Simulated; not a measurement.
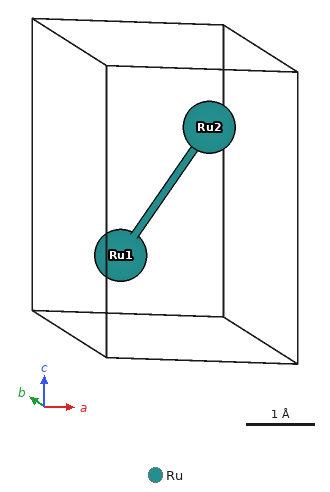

The structure as given in the input (ball-and-stick view of the cell of the calculation, seen slightly off an axis; atoms are numbered from 1 in the order of the input). Near neighbours in the crystal (not all of them lie inside the picture): Ru has 12 Ru at 2.77 to 2.85 Å.

**Single-point calculation, with input and output: Ru**

System: Ru (P6₃/mmc, 2 atoms in the cell).
Method: DFT PBE, scalar-relativistic, plane waves, PAW, PAW set soft_1, no spin polarisation.

The structure derives from an entry of the Crystallography Open Database. Figures and captions count atoms from 1; the log counts them from 0 in places.

## Input
```yaml
crystal:
  lattice:
    - [2.8467, 0.0, 0.0]
    - [-1.42335, 2.4653145169, 0.0]
    - [0.0, 0.0, 4.4685]
  atoms:
    - { symbol: Ru, position: [0.3333333333, 0.6666666667, 0.25] }
    - { symbol: Ru, position: [0.6666666667, 0.3333333333, 0.75] }
basis:
  ecutwfc: 420
kpoints:
  mp_grid: { grid: [18, 18, 10] }
hamiltonian:
  xc: pbe
  pseudopotentials: { kind: paw, paw: { folder: soft_1 } }
scf:
  occupations: { method: gaussian, width: 0.15 }
output:
  forces: true
  stress: true
  eigenvalues: true
  write_density: true
  write_potential: true
  elf: true
  volumetric_format: npy
```

Run on 1 thread of Arm Neoverse N1, 98 GiB of memory available, shared host.

Command:
```bash
dft run input.yaml --threads 1 --pin off --max-ram 2048MiB --backend cpu --events-out ev --progress --plain --runs-dir out
```

## What the program printed
```
Engine: dft, aarch64-unknown-linux-gnu
Pseudopotentials: kind: paw
Pseudopotential: Ru, paw, valence charge 16, recommended cutoff 420 eV (normal), [file]
Functional definition: PBE
  parameter kappa = 0.804
  parameter beta = 0.06672455060314922
  exchange = pbe_x(kappa = kappa, mu = beta*pi^2/3)
  correlation = pbe_c(beta = beta)
Crystal: 2 atoms, lattice volume = 31.360 Å³
Basis set: ecut = 420 eV, 615 PW (Γ), exchange–correlation on 40×40×60 points (8 copies of the dense FFT grid, shifted against one another)
Bands: 20, of which v1, the nominal top of the filled ones, is band 16 counted from 1 (15 counted from 0)
Symmetry: 24 space group operations
Space group: P63/mmc (ITA 194), of the structure as read, at distance tolerance 3.2e-5 Å
k-points: 222 of 3240
Non-local potential: Ru, projectors of the file, l = 0: 3, l = 1: 2, l = 2: 2, l = 3: 1
PAW form: soft (Blöchl's): semilocal exchange-correlation on the pseudo side does not see the compensation charge
PAW one-centre angular grid: Ru, 590 points (default); XC on 64 Gauss nodes
Initial density: superposition of atomic densities (chi_scale 0.1, normalization cell)
Initial wavefunctions: pseudopotential atomic-orbital guess
Functional: x = pbe(κ = 0.804, μ = 0.2195149727645171), c = pbe(β = 0.06672455060314922)
SCF iter   1: F=—  HF=-11758.466932 eV  |F-HF|=—  |Δ(HF+E_count)|=         —  Δρ=1.18e-1  dr2=4.64e0  ethr=3.10e-3  ⟨swp⟩=4.8  Hψ=16983  notcnv=0
preconditioner: auto → none  [metal: Δε(μ)=0.012 eV  Ē_g=5.157 eV  σ=0.150 eV  W_gap=0.05  n_scr=8 (ndim 8)  ℏωp=26.5 eV  f_vac=0.000  D(μ)=1.96/eV (n_scr^D=22)  sad-step TF]
SCF iter   2: F=—  HF=-11757.451763 eV  |F-HF|=—  |Δ(HF+E_count)|=    1.02e0  Δρ=6.33e-2  dr2=1.33e0  ethr=3.10e-3  ⟨swp⟩=2.5  Hψ=9308  notcnv=0  defer=28
SCF iter   3: F=—  HF=-11757.073937 eV  |F-HF|=—  |Δ(HF+E_count)|=   3.78e-1  Δρ=4.15e-3  dr2=2.90e-3  ethr=3.10e-3  ⟨swp⟩=2.0  Hψ=6994  notcnv=0  defer=28
SCF iter   4: F=—  HF=-11757.075872 eV  |F-HF|=—  |Δ(HF+E_count)|=   1.94e-3  Δρ=3.58e-4  dr2=1.02e-5  ethr=9.07e-6  ⟨swp⟩=2.7  Hψ=9713  notcnv=0  defer=21
SCF iter   5: F=—  HF=-11757.075882 eV  |F-HF|=—  |Δ(HF+E_count)|=   9.85e-6  Δρ=9.37e-5  dr2=1.82e-6  ethr=3.17e-8  ⟨swp⟩=2.1  Hψ=7677  notcnv=0  defer=21
SCF iter   6: F=-11757.075881 eV  HF=-11757.075881 eV  |F-HF|=4.01e-8  |Δ(HF+E_count)|=   5.63e-7  Δρ=1.94e-5  dr2=5.65e-8  ethr=3.13e-10  ⟨swp⟩=6.6  Hψ=29279  notcnv=0
SCF 1 converged in 6 iterations: F = -11757.075881 eV  dr2 = 5.65e-8
  greatest PAW one-centre occupation: 1.000 electrons in one spin orbital (limit 2), on the Ru atom at site 1 (counted from 0), in its partial waves of l = 0
SCF converged after 6 iterations
Free energy (F): -11757.075881 eV
Harris-Foulkes:  -11757.075881 eV  (|F-HF|=4.01e-8)
Internal energy: -11757.051744 eV  (E = F + TS)
E sigma→0 (E₀):  -11757.063813 eV
Entropy (-TS):   -0.024137 eV (-12.069 meV/atom)
Fermi energy:    19.475155 eV
--- Per-component energies (eV) ---
  E_band       = -223.204280
  E_kinetic    = 909.792480
  E_local      = -2839.365309  (includes V_loc(G=0)·N_el)
  E_nonlocal   = 825.240361
  E_hartree    = 938.542410
  E_xc         = -336.093773
  E_vxc        = -424.653933  (∫ρ·V_xc dr)
  E_paw        = -7002.447104  (= ΣΔE_a)
  E_vpaw       = -571.304052  (= ΣTr[D̂ρ^β])
  E_aug_tail   = 0.001399  (compensation charges beyond the density's cutoff)
  E_ewald      = -4252.722208
  E_smearing   = -0.024137  (= −TS)
  E_closure    = 0.000000  (closes the sum)
  Σ components = -11757.075881   (vs F -11757.075881, Δ=0.00e0)
--- Forces (eV/Å), atoms counted from 1 ---
  atom   1  Ru    -0.00000000     0.00000000     0.00000000
  atom   2  Ru     0.00000000    -0.00000000     0.00000000
  max |Σ_I F_I| component: 6.94e-18 eV/Å
--- Stress (GPa, compression-positive) ---
      -29.295522      -0.000000       0.000000
        0.000000     -29.295522       0.000000
        0.000000       0.000000     -29.632766
  P = ⅓ Tr σ = -29.4079 GPa (-294.079 kbar)
--- Band table (eV; the first three rows and the last of 222) ---
  k-point 0: bands = ["-53.4006", "-53.2858", "-23.6778", "-23.0999", "-23.0999", "-22.9870", "-22.9870", "-22.9577", "12.3371", "14.3243", "17.3861", "17.3861", "17.5836", "17.9375", "17.9375", "18.2974", "18.2974", "20.4197", "20.4197", "20.7498"]
  k-point 1: bands = ["-53.3978", "-53.2886", "-23.6607", "-23.0972", "-23.0972", "-22.9898", "-22.9898", "-22.9760", "12.4359", "14.3510", "17.3221", "17.3221", "17.5370", "17.8817", "17.8817", "18.4329", "18.4329", "20.3840", "20.4233", "20.4233"]
  k-point 2: bands = ["-53.3898", "-53.2968", "-23.6111", "-23.0892", "-23.0892", "-23.0287", "-22.9979", "-22.9979", "12.7230", "14.4180", "17.2130", "17.2130", "17.4113", "17.7363", "17.7363", "18.7495", "18.7495", "19.5224", "20.4115", "20.4115"]
  k-point 221: bands = ["-53.2817", "-53.2817", "-23.5225", "-23.5225", "-23.3493", "-23.3493", "-23.0805", "-23.0805", "15.6370", "15.6370", "16.1313", "16.1313", "17.2210", "17.2210", "18.5462", "18.5462", "20.4360", "20.4360", "26.7179", "26.7179"]
```

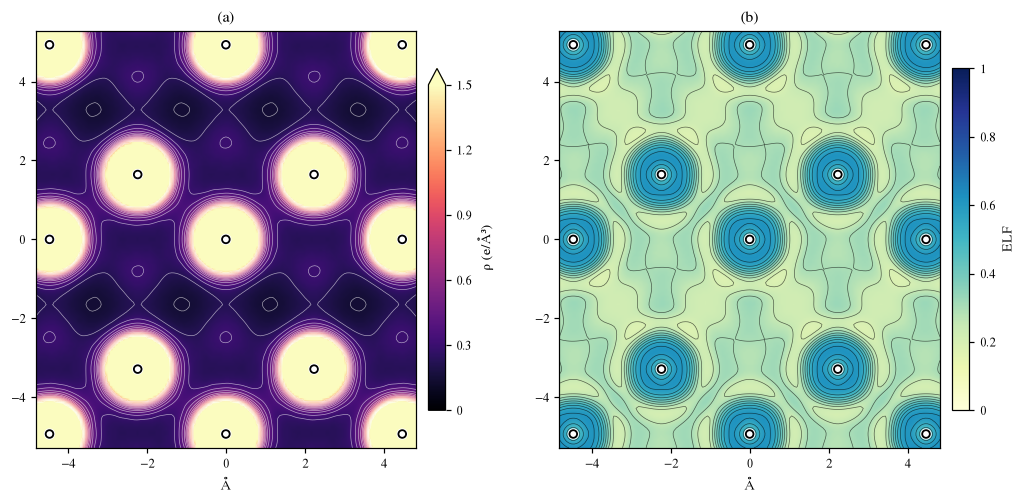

(a) valence charge density (pseudo); (b) ELF on the (110) plane of the conventional cell. Circles mark the nuclei in the plane (Ru). Ru–Ru (2.77 Å): the density is about 0.35 e/Å³ at the midpoint; the ELF is about 0.35 at the midpoint, which marks metallic bonding. Away from the nuclei the density in this plane falls to 0.15 e/Å³ at its lowest. The strong features right at Ru lie inside the PAW spheres (semicore, d or f shells) and say nothing about bonding. Core electrons are frozen (PAW), so the fields are smoothed inside the atomic spheres.

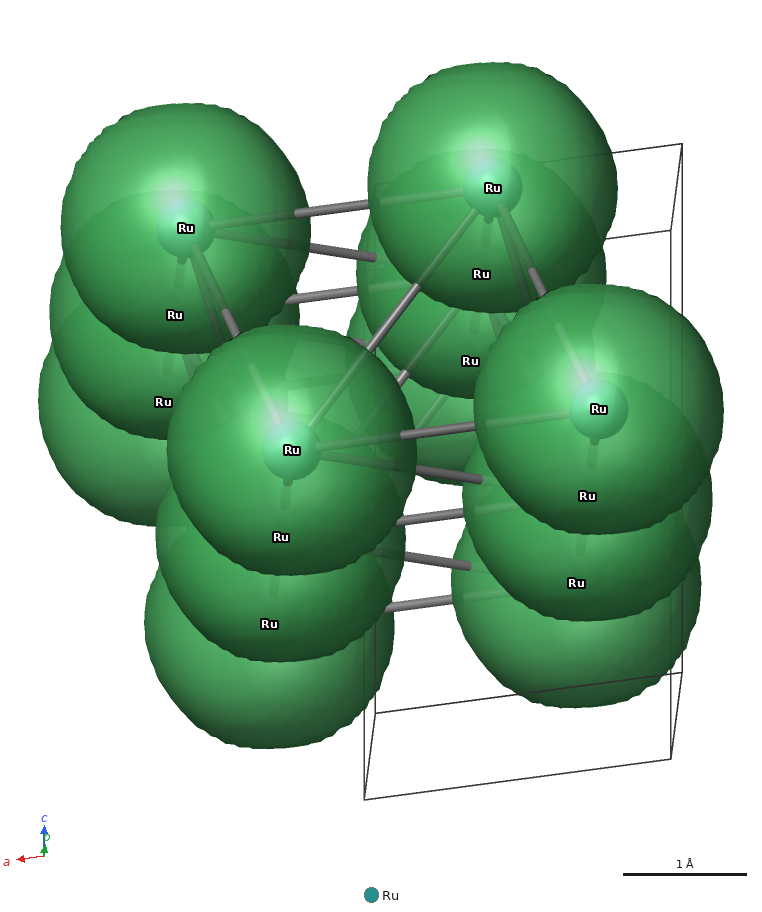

Isosurface of the valence charge density (pseudo) at 0.6 e/Å³ (green), seen at an oblique angle. Sticks mark near contacts. The outline is the cell set on symmetry axes. At this value the density breaks into separate islands; it holds about 80 % of the electrons treated as valence (semicore included). It is pinched off along the Ru–Ru (2.77 Å) and Ru–Ru (2.85 Å) contacts. On the grid the lowest density along these lines, outside the cores, is 0.35 e/Å³ (Ru–Ru, 2.77 Å) and 0.3 e/Å³ (Ru–Ru, 2.85 Å).

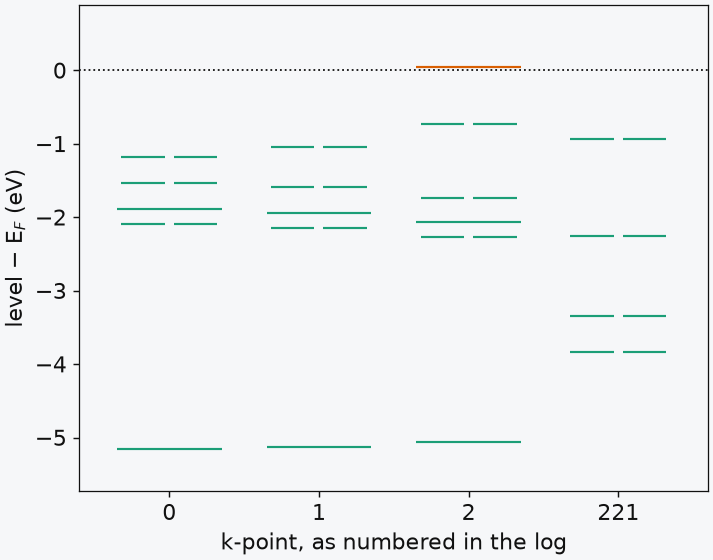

Kohn–Sham levels near the Fermi level (dotted) at the few k-points that the log prints; levels within 0.02 eV of each other stand side by side. The system is metallic on the full mesh.

## Results in brief

```tsv
quantity	value
outcome	converged
space group (tolerance 0.01 Å)	P6₃/mmc (194)
electrons treated	32
free energy	−11757.0759 eV
Fermi energy	19.475 eV
gap on the k-point mesh	none (metallic)
pressure	−29.41 GPa
largest force (length of the vector)	under 0.001 eV/Å
wall time	15 s
peak memory	0.37 GiB
```

## Notes

The cell is under a tension of 29 GPa at this level, so it is not at its equilibrium volume.
